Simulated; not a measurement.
# What SrNbO3 (Pm-3m) distorts into, part 2 of 3

Wanted: the energy along a soft mode of SrNbO3 (Pm-3m) and the structure at the end.

DFT PBEsol, scalar-relativistic, plane waves, PAW; PAW set soft_1.

So far, highest frequency on the path or at a solved wavevector (cm⁻¹): step 2 (the dispersion) 772. Also lowest frequency on the path (cm⁻¹): step 2 -95.3.

**4. The mode frozen in, largest atomic shift 0.22 Å**

The atoms are moved along the unstable eigenvector, the largest shift by 0.22 Å, with the cell fixed.

input.yaml

```yaml
crystal:
  lattice:
    - [4.0179897552, 4.0179897552, 0.0]
    - [4.0179897552, 0.0, 4.0179897552]
    - [4.0179897552, 0.0, -4.0179897552]
  atoms:
    - { symbol: Sr, position: [0.5, 0.25, 0.75] }
    - { symbol: Sr, position: [0.5, 0.75, 0.25] }
    - { symbol: Nb, position: [0.0, 0.0, 0.0] }
    - { symbol: Nb, position: [0.0, 0.5, 0.5] }
    - { symbol: O, position: [0.5, 0.7306416266, 0.7693583734] }
    - { symbol: O, position: [0.5, 0.2693583734, 0.2306416266] }
    - { symbol: O, position: [0.0387167468, 0.2112832532, 0.7112832532] }
    - { symbol: O, position: [-0.0387167468, 0.7887167468, 0.2887167468] }
    - { symbol: O, position: [0.0, 0.7306416266, 0.7693583734] }
    - { symbol: O, position: [0.0, 0.2693583734, 0.2306416266] }
kpoints:
  mp_grid: { grid: [10, 10, 10] }
hamiltonian:
  xc: pbesol
  pseudopotentials: { kind: paw, paw: { folder: soft_1 }, xc_functional: pbe }
scf:
  occupations: { method: methfessel_paxton, width: 0.2 }
output:
  forces: true
  stress: true
  eigenvalues: true
```

Launch:

```sh
dft run input.yaml --threads 4 --pin off --max-ram 10240MiB --backend cpu --events-out ev --progress --plain --runs-dir out
```

Numbers of over 12 decimals in the logs are rounded to 6 here.

Output:

```text
[...]
Crystal: 10 atoms, lattice volume = 129.735 Å³
Basis set: ecut = 420 eV, 2637 PW (Γ), exchange–correlation on 80×80×80 points (8 copies of the dense FFT grid, shifted against one another)
Bands: 51, of which v1, the nominal top of the filled ones, is band 41 counted from 1 (40 counted from 0)
Symmetry: 8 space group operations
[...]
k-points: 171 of 1000
[...]
k-point 0: bands = [... 37 lower, 9.7436, 9.7771, 9.8423, 12.3949, 12.3974, 12.4339, 15.2562, 15.4456, ... 6 higher]
  k-point 1: bands = [... 37 lower, 9.7236, 9.7536, 9.8046, 12.5167, 12.5437, 12.5804, 15.3961, 15.5749, ... 6 higher]
  k-point 2: bands = [... 37 lower, 9.6254, 9.6380, 9.7208, 12.8439, 12.9123, 12.9439, 15.6247, 15.7270, ... 6 higher]
  k-point 170: bands = [... 37 lower, 9.0493, 9.1014, 9.5189, 13.5118, 14.1909, 14.8939, 14.9500, 15.2107, ... 6 higher]
[key lines of the parts left out:]
SCF converged after 9 iterations
Free energy (F): -19354.455342 eV
Fermi energy:    13.592108 eV
P = ⅓ Tr σ = -0.7647 GPa (-7.647 kbar)
```

Elapsed: 9.5 s, on 4 threads of Intel Xeon 6975P-C (Granite Rapids), shared host; peak memory 1.1 GiB; 37 s of CPU time.

Numbers from this step:

```yaml
pressure: -0.7647 GPa
energy_from_the_undistorted_cell: -2.732 meV/atom
```

The energy, extrapolated to zero smearing, is -2.73 meV/atom against the undistorted cell.

The run ends at a pressure of -0.76 GPa, with forces up to 0.048 eV/Å.

**5. Energy along the mode, all amplitudes (two of the runs are shown above)**

An imaginary frequency means negative curvature, so the energy should fall and then rise again as anharmonic terms take over.

This step gave:

* depth at the lowest point sampled: 2.732 meV/atom
* largest atomic shift at that point: 0.22 Å

Energy from the parent against largest atomic shift:

| largest atomic shift (Å) | energy from the parent (meV/atom) |
| --- | --- |
| 0.000 | 0 |
| 0.040 | -0.159 |
| 0.080 | -0.608 |
| 0.140 | -1.62 |
| 0.220 | -2.73 |
| 0.320 | -0.809 |
| 0.450 | 16.1 |

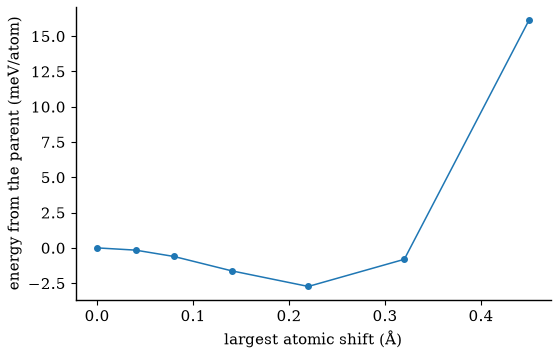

Energy from the parent against largest atomic shift.

Displacement at unit largest shift by atom:

| atom | x (Å) | y (Å) | z (Å) | size |
| --- | --- | --- | --- | --- |
| Sr1 | 0.000 | 0.000 | 0.000 | 0.000 |
| Sr2 | 0.000 | 0.000 | 0.000 | 0.000 |
| Nb3 | 0.000 | 0.000 | 0.000 | 0.000 |
| Nb4 | 0.000 | 0.000 | 0.000 | 0.000 |
| O5 | 0.000 | 0.000 | -0.707 | 0.707 |
| O6 | 0.000 | 0.000 | 0.707 | 0.707 |
| O7 | -0.707 | 0.707 | 0.000 | 1.000 |
| O8 | 0.707 | -0.707 | 0.000 | 1.000 |
| O9 | 0.000 | 0.000 | -0.707 | 0.707 |
| O10 | 0.000 | 0.000 | 0.707 | 0.707 |

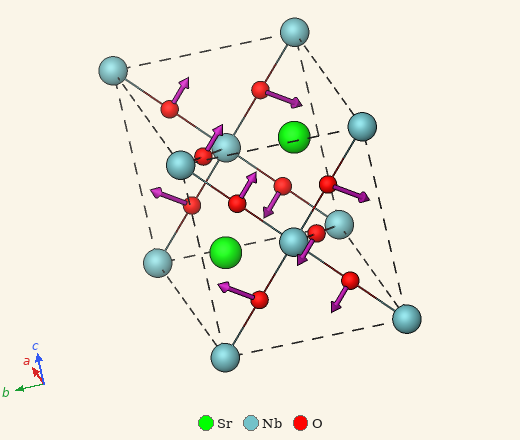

Displacement at unit largest shift as arrows, the longest 1.000 Å. Some periodic images of atoms are drawn too.

The lowest of the steps tried is at 0.22 Å, 2.73 meV/atom below the parent; the bottom of the well need not coincide with a step.

**6. Relaxation from the frozen mode**

Starting from the lowest point found, all atoms and the cell are let go, so that strain and other modes of the same symmetry can join in.

input.yaml: that of step 4 with these lines changed.

```diff
@@ -27 +27,10 @@
   eigenvalues: true
+  write_density: true
+  write_potential: true
+  elf: true
+  volumetric_format: npy
+relax:
+  adjacent_minimum: "off"
+  f_tol: 0.002
+  max_steps: 120
+  cell: { stress_tol: 0.03 }
```

Output:

```text
[...]
Crystal: 10 atoms, lattice volume = 129.735 Å³
Basis set: ecut = 420 eV, 2637 PW (Γ), exchange–correlation on 80×80×80 points (8 copies of the dense FFT grid, shifted against one another)
Bands: 51, of which v1, the nominal top of the filled ones, is band 41 counted from 1 (40 counted from 0)
Symmetry: 8 space group operations
[...]
k-points: 171 of 1000
[...]
SCF iter   1: F=—  HF=-19355.765166 eV  |F-HF|=—  |Δ(HF+E_count)|=         —  Δρ=5.76e-2  dr2=5.06e0  ethr=3.10e-3  ⟨swp⟩=12.5  Hψ=50482  notcnv=0
[...]
SCF iter   9: F=-19354.455342 eV  HF=-19354.455342 eV  |F-HF|=4.88e-9  |Δ(HF+E_count)|=   1.93e-8  S|Δr|=    0.00e0  Δρ=3.05e-6  dr2=1.72e-8  ethr=1.22e-10  ⟨swp⟩=9.2  Hψ=58375  notcnv=0
SCF 1 converged in 9 iterations: F = -19354.455342 eV  dr2 = 1.72e-8
[...]
relax step   1: F+E_penalty+E_count = -19354.45534223 eV  Δ(F+E_penalty+E_count) = +0.000e0 eV  max|allowed force component| = 3.395e-2 eV/Å  Δτ_max = 0.0000 Å  P = -0.765 GPa  Ω = 129.735 Å³  (9 SCF iters, dr2 threshold 1.00e-7 eV, accepted)
Crystal: 10 atoms, lattice volume = 128.995 Å³
Basis set: ecut = 420 eV, 2573 PW (Γ), exchange–correlation on 80×80×80 points (8 copies of the dense FFT grid, shifted against one another)
[...]
iter 1 solved again at ethr=6.10e-6 eV; its pass at ethr=3.10e-3 eV (dr2=5.00e-3 eV) is discarded
[...]
SCF iter   6: F=-19354.459855 eV  HF=-19354.459855 eV  |F-HF|=2.28e-8  |Δ(HF+E_count)|=   1.45e-6  S|Δr|=    0.00e0  Δρ=1.03e-5  dr2=2.39e-7  ethr=1.22e-9  ⟨swp⟩=15.9  Hψ=77548  notcnv=0
SCF 2 converged in 6 iterations: F = -19354.459855 eV  dr2 = 2.39e-7
relax step   2: F+E_penalty+E_count = -19354.45985494 eV  Δ(F+E_penalty+E_count) = -4.513e-3 eV  max|allowed force component| = 4.608e-2 eV/Å  Δτ_max = 0.0175 Å  P = +0.261 GPa  Ω = 128.995 Å³  energy of the carried Pulay correction = +1.548e-3 eV  (6 SCF iters, dr2 threshold 1.00e-6 eV, accepted)
Crystal: 10 atoms, lattice volume = 129.002 Å³
Basis set: ecut = 420 eV, 2585 PW (Γ), exchange–correlation on 80×80×80 points (8 copies of the dense FFT grid, shifted against one another)
[...]
SCF iter   5: F=-19354.460730 eV  HF=-19354.460730 eV  |F-HF|=1.59e-7  |Δ(HF+E_count)|=   9.43e-7  S|Δr|=    0.00e0  Δρ=1.75e-5  dr2=4.79e-7  ethr=7.10e-10  ⟨swp⟩=13.2  Hψ=80877  notcnv=0
SCF 3 converged in 5 iterations: F = -19354.460730 eV  dr2 = 4.79e-7
relax step   3: F+E_penalty+E_count = -19354.46072990 eV  Δ(F+E_penalty+E_count) = -8.750e-4 eV  max|allowed force component| = 3.272e-2 eV/Å  Δτ_max = 0.0087 Å  P = +0.219 GPa  Ω = 129.002 Å³  energy of the carried Pulay correction = +1.535e-3 eV  (5 SCF iters, dr2 threshold 5.82e-7 eV, accepted)
[...]
relax step   4: F+E_penalty+E_count = -19354.46101158 eV  Δ(F+E_penalty+E_count) = -2.817e-4 eV  max|allowed force component| = 2.133e-2 eV/Å  Δτ_max = 0.0038 Å  P = +0.061 GPa  Ω = 129.096 Å³  energy of the carried Pulay correction = +1.338e-3 eV  (5 SCF iters, dr2 threshold 3.23e-7 eV, accepted)
[...]
relax step   5: F+E_penalty+E_count = -19354.46203908 eV  Δ(F+E_penalty+E_count) = -1.028e-3 eV  max|allowed force component| = 1.244e-3 eV/Å  Δτ_max = 0.0209 Å  P = -0.006 GPa  Ω = 129.036 Å³  energy of the carried Pulay correction = +1.463e-3 eV  (7 SCF iters, dr2 threshold 2.84e-8 eV, accepted)
[...]
relax step   6: F+E_penalty+E_count = -19354.46207165 eV  Δ(F+E_penalty+E_count) = -3.256e-5 eV  max|allowed force component| = 9.948e-5 eV/Å  Δτ_max = 0.0013 Å  P = +0.000 GPa  Ω = 129.024 Å³  energy of the carried Pulay correction = +1.488e-3 eV  (5 SCF iters, dr2 threshold 3.38e-9 eV, accepted)
[...]
relax step   7: F+E_penalty+E_count = -19354.46069452 eV  Δ(F+E_penalty+E_count) = +1.377e-3 eV  max|allowed force component| = 1.150e-4 eV/Å  Δτ_max = 0.0000 Å  P = -0.019 GPa  Ω = 129.024 Å³  stress off target by 3.21e-2 GPa  SCF on the basis re-selected at this cell (its energy is not comparable with the rows above)  (6 SCF iters)
[...]
relax step   8: F+E_penalty+E_count = -19354.46072887 eV  Δ(F+E_penalty+E_count) = -3.436e-5 eV  max|allowed force component| = 3.399e-5 eV/Å  Δτ_max = 0.0004 Å  P = -0.000 GPa  Ω = 129.009 Å³  energy of the carried Pulay correction = +3.146e-5 eV  (5 SCF iters, dr2 threshold 2.57e-9 eV, accepted)
[...]
SCF iter   5: F=-19354.460702 eV  HF=-19354.460702 eV  |F-HF|=7.28e-12  |Δ(HF+E_count)|=    0.00e0  S|Δr|=    0.00e0  Δρ=8.78e-8  dr2=1.91e-11  ethr=1.00e-12  ⟨swp⟩=12.2  Hψ=50132  notcnv=0
SCF 9 converged in 5 iterations: F = -19354.460702 eV  dr2 = 1.91e-11
relax step   9: F+E_penalty+E_count = -19354.46070165 eV  Δ(F+E_penalty+E_count) = +2.722e-5 eV  max|allowed force component| = 3.233e-5 eV/Å  Δτ_max = 0.0000 Å  P = -0.000 GPa  Ω = 129.009 Å³  stress off target by 1.27e-3 GPa  SCF on the basis re-selected at this cell (its energy is not comparable with the rows above)  (5 SCF iters)
[...]
SCF converged after 5 iterations
[...]
Free energy (F): -19354.460702 eV
[...]
Internal energy: -19354.460100 eV  (E = F + TS)
E sigma→0 (E₀):  -19354.460551 eV
Entropy (-TS):   -0.000601 eV (-0.060 meV/atom)
Fermi energy:    13.670635 eV
[...]
--- Forces (eV/Å), atoms counted from 1 ---
  atom   1  Sr    -0.00001212     0.00001212     0.00000000
  atom   2  Sr     0.00001212    -0.00001212     0.00000000
  atom   3  Nb    -0.00000000     0.00000000     0.00000000
  atom   4  Nb    -0.00000000     0.00000000     0.00000000
  atom   5  O      0.00000000     0.00000000    -0.00003233
  atom   6  O      0.00000000     0.00000000     0.00003233
  atom   7  O     -0.00000036     0.00000036     0.00000000
  atom   8  O      0.00000036    -0.00000036     0.00000000
  atom   9  O      0.00000000     0.00000000    -0.00003233
  atom  10  O      0.00000000     0.00000000     0.00003233
  max |Σ_I F_I| component: 0.00e0 eV/Å
--- Stress (GPa, compression-positive) ---
       -0.000312      -0.000958       0.000000
       -0.000958      -0.000312       0.000000
        0.000000       0.000000      -0.000802
  P = ⅓ Tr σ = -0.0005 GPa (-0.005 kbar)
--- Band table (eV; the first three rows and the last of 171) ---
  k-point 0: bands = [... 37 lower, 9.7598, 9.7860, 9.8659, 12.4728, 12.5010, 12.5338, 15.3509, 15.5996, ... 6 higher]
  k-point 1: bands = [... 37 lower, 9.7549, 9.7733, 9.8335, 12.5989, 12.6386, 12.6764, 15.4818, 15.7314, ... 6 higher]
  k-point 2: bands = [... 37 lower, 9.6810, 9.6834, 9.7515, 12.9254, 13.0003, 13.0325, 15.6907, 15.7746, ... 6 higher]
  k-point 170: bands = [... 37 lower, 9.1099, 9.1783, 9.5835, 13.6010, 14.2745, 14.9246, 14.9921, 15.2792, ... 6 higher]
--- Relaxed structure (7 steps of the walk, 7 accepted, 2 SCFs on fresh bases) ---
  F+E_penalty+E_count = -19354.46070165 eV   max|allowed force component| = 3.233e-5 eV/Å   (the final SCF, on the basis selected at the relaxed cell)
  cell:  # Å, volume = 129.0088 Å³
    - [4.006109, 4.006109, 0.0]
    - [4.015952, -0.00984333, 3.999586]
    - [4.015952, -0.00984333, -3.999586]
  atoms:
    - { symbol: Sr, position: [0.497563, 0.252437, 0.752437] }
    - { symbol: Sr, position: [0.502437, 0.747563, 0.247563] }
    - { symbol: Nb, position: [0, 0, 0] }
    - { symbol: Nb, position: [4.336808689942018e-19, 0.5, 0.5] }
    - { symbol: O, position: [0.500000, 0.727010, 0.772990] }
    - { symbol: O, position: [0.5, 0.272990, 0.227010] }
    - { symbol: O, position: [0.044446, 0.205554, 0.705554] }
    - { symbol: O, position: [-0.044446, 0.794446, 0.294446] }
    - { symbol: O, position: [0.0, 0.727010, 0.772990] }
    - { symbol: O, position: [2.168404344971009e-19, 0.272990, 0.227010] }
```

Elapsed: 75 s, on 4 threads; peak memory 1.1 GiB; 4.9 min of CPU time.

Step by step:

| step | energy less that of the first step (eV) | largest force component (eV/Å) | pressure (GPa) | volume (Å³) |
| --- | --- | --- | --- | --- |
| 1 | 0.0000 | 0.0340 | -0.76 | 129.73 |
| 2 | -0.0045 | 0.0461 | 0.26 | 129.00 |
| 3 | -0.0054 | 0.0327 | 0.22 | 129.00 |
| 4 | -0.0057 | 0.0213 | 0.06 | 129.10 |
| 5 | -0.0067 | 0.0012 | -0.01 | 129.04 |
| 6 | -0.0067 | 0.0001 | 0.00 | 129.02 |
| 7* | -0.0054 | 0.0001 | -0.02 | 129.02 |
| 8 | -0.0054 | 0.0000 | 0.00 | 129.01 |
| 9* | -0.0054 | 0.0000 | 0.00 | 129.01 |

Relaxation steps marked * repeat the geometry before them on a plane-wave basis chosen anew for their cell, so energy and pressure can jump there.

Forces are held to the 8 operations that the run works with; a distortion that breaks them can't arise in this run.

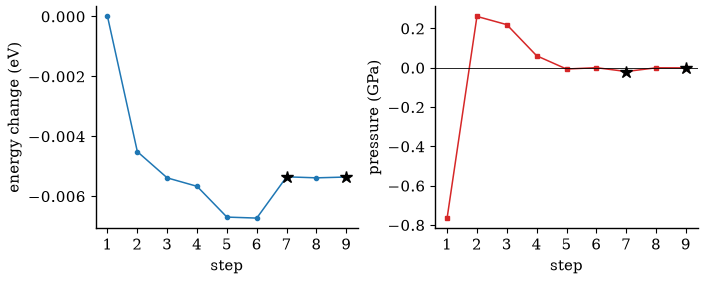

Energy and pressure along the relaxation. Stars mark steps on a basis chosen anew.

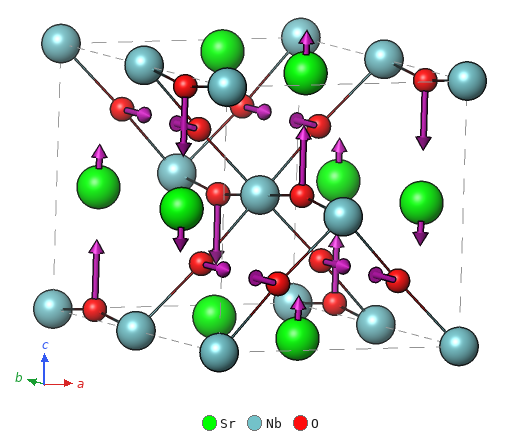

Displacements in the relaxation, exaggerated, measured against the changing cell; the longest in the cell stands for 0.03 Å. Some periodic images of atoms are drawn too.

| conventional cell, symmetrised | before | after | change |
| --- | --- | --- | --- |
| a (Å) | 5.682 | 5.665 | -0.3 % |
| b (Å) | 8.036 | 7.999 | -0.5 % |
| c (Å) | 5.682 | 5.693 | +0.2 % |
| volume (Å³/atom) | 12.97 | 12.90 | -0.6 % |

The atoms that moved most (Å, as changes of fractional coordinates times the final cell):

| atom | dx | dy | dz | length |
| --- | --- | --- | --- | --- |
| O7 | -0.023 | 0.023 | 0.000 | 0.033 |
| O8 | 0.023 | -0.023 | 0.000 | 0.033 |
| O10 | 0.000 | 0.000 | 0.029 | 0.029 |
| O9 | 0.000 | 0.000 | -0.029 | 0.029 |
| O6 | 0.000 | 0.000 | 0.029 | 0.029 |
| O5 | 0.000 | 0.000 | -0.029 | 0.029 |
| Sr2 | -0.010 | 0.010 | 0.000 | 0.014 |
| Sr1 | 0.010 | -0.010 | 0.000 | 0.014 |

This step gave:

| Item | Value |
| --- | --- |
| pressure | -4.75e-4 GPa |
| volume per atom | 12.90 Å³ |

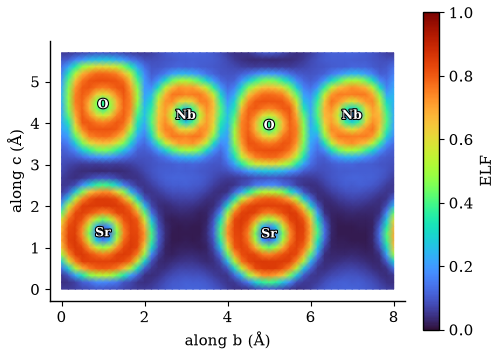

ELF in the bc plane of the conventional cell at fractional x = 0.000, with atoms of Sr and Nb and O within 0.2 Å of it. It is the smooth field of the valence electrons, not physical close to the nuclei. The map starts off the cell's origin, so that atoms lie inside it.

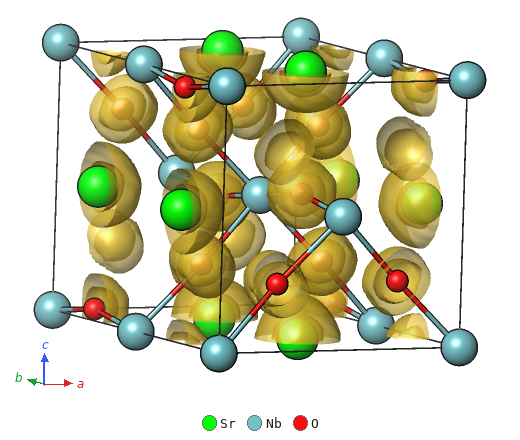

Surface of ELF = 0.78.

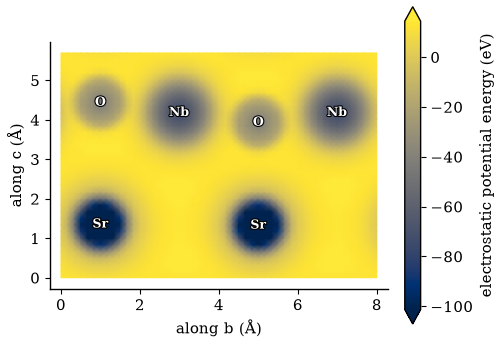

Electrostatic potential energy in the bc plane of the conventional cell at fractional x = 0.000, with atoms of Sr and Nb and O within 0.2 Å of it. With pseudopotentials it is smooth inside the atoms' cores, unlike the true potential. The map starts off the cell's origin, so that atoms lie inside it.

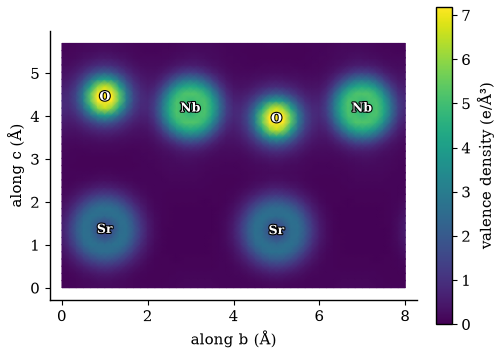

Valence density in the bc plane of the conventional cell at fractional x = 0.000, with atoms of Sr and Nb and O within 0.2 Å of it. It is the smooth field of the valence electrons, not physical close to the nuclei. The map starts off the cell's origin, so that atoms lie inside it.

The distorted start has space group Imma; the relaxation ends in Imma.

**7. The new phase in its own primitive cell**

The relaxed structure is symmetrised, reduced to its primitive cell and relaxed tightly, as its phonons need.

input.yaml

```yaml
crystal:
  lattice:
    - [-2.8327466965, 3.9995859035, 2.8466672637]
    - [2.8327466965, -3.9995859035, 2.8466672637]
    - [2.8327466965, 3.9995859035, -2.8466672637]
  atoms:
    - { symbol: Sr, position: [0.252437088, 0.502437088, 0.75] }
    - { symbol: Sr, position: [0.747562912, 0.497562912, 0.25] }
    - { symbol: Nb, position: [0.0, 0.0, 0.0] }
    - { symbol: Nb, position: [0.5, 0.0, 0.5] }
    - { symbol: O, position: [0.727009909, 0.0, 0.227009909] }
    - { symbol: O, position: [0.272990091, 0.0, 0.772990091] }
    - { symbol: O, position: [0.2055543664, 0.9555543664, 0.25] }
    - { symbol: O, position: [0.7944456336, 0.0444456336, 0.75] }
    - { symbol: O, position: [0.727009909, 0.5, 0.727009909] }
    - { symbol: O, position: [0.272990091, 0.5, 0.272990091] }
kpoints:
  mp_grid: { grid: [10, 10, 10] }
hamiltonian:
  xc: pbesol
  pseudopotentials: { kind: paw, paw: { folder: soft_1 }, xc_functional: pbe }
scf:
  occupations: { method: methfessel_paxton, width: 0.2 }
output:
  forces: true
  stress: true
  eigenvalues: true
relax:
  adjacent_minimum: "off"
  f_tol: 0.001
  max_steps: 60
  cell: { stress_tol: 0.01 }
```

Output:

```text
[...]
Crystal: 10 atoms, lattice volume = 129.009 Å³
Basis set: ecut = 420 eV, 2557 PW (Γ), exchange–correlation on 80×80×80 points (8 copies of the dense FFT grid, shifted against one another)
Bands: 51, of which v1, the nominal top of the filled ones, is band 41 counted from 1 (40 counted from 0)
Symmetry: 8 space group operations
[...]
k-points: 171 of 1000
[...]
- { symbol: Nb, position: [0.0, 0.0, 0.0] }
    - { symbol: Nb, position: [0.500000, 0.0, 0.500000] }
    - { symbol: O, position: [0.727009909, -2.7755575615628914e-17, 0.227010] }
    - { symbol: O, position: [0.272990091, -8.326672684688674e-17, 0.772990091] }
    - { symbol: O, position: [0.205554, 0.955554, 0.250000] }
    - { symbol: O, position: [0.794446, 0.044446, 0.750000] }
    - { symbol: O, position: [0.727009909, 0.5, 0.727009909] }
    - { symbol: O, position: [0.272990, 0.5, 0.272990] }
[key lines of the parts left out:]
SCF converged after 7 iterations
Free energy (F): -19354.460702 eV
Fermi energy:    13.670637 eV
P = ⅓ Tr σ = -0.0005 GPa (-0.005 kbar)
```

Run time: 19 s. Hardware: 4 threads; peak memory 1.1 GiB; 74 s of CPU time.

Little changed from the start: no atom moved by 0.005 Å and no cell edge by 0.1 %.

Numbers from this step:

```yaml
pressure: -4.69e-4 GPa
```

The largest force component left is 0.033 meV/Å and the pressure is 0.000 GPa, within the tolerances set. The cell now holds 12.90 Å³/atom.

(Continued in part 3 of 3.)

[Logs are printed without paths, hosts, clocks, repeated set-up lines and the standing remarks that a program may print on its own settings, such as how far it seeks lower states.]

[Hosts, paths, dates, database ids (printed as entryN), source tags and the programs' standing remarks are cut or masked in the printed files.]
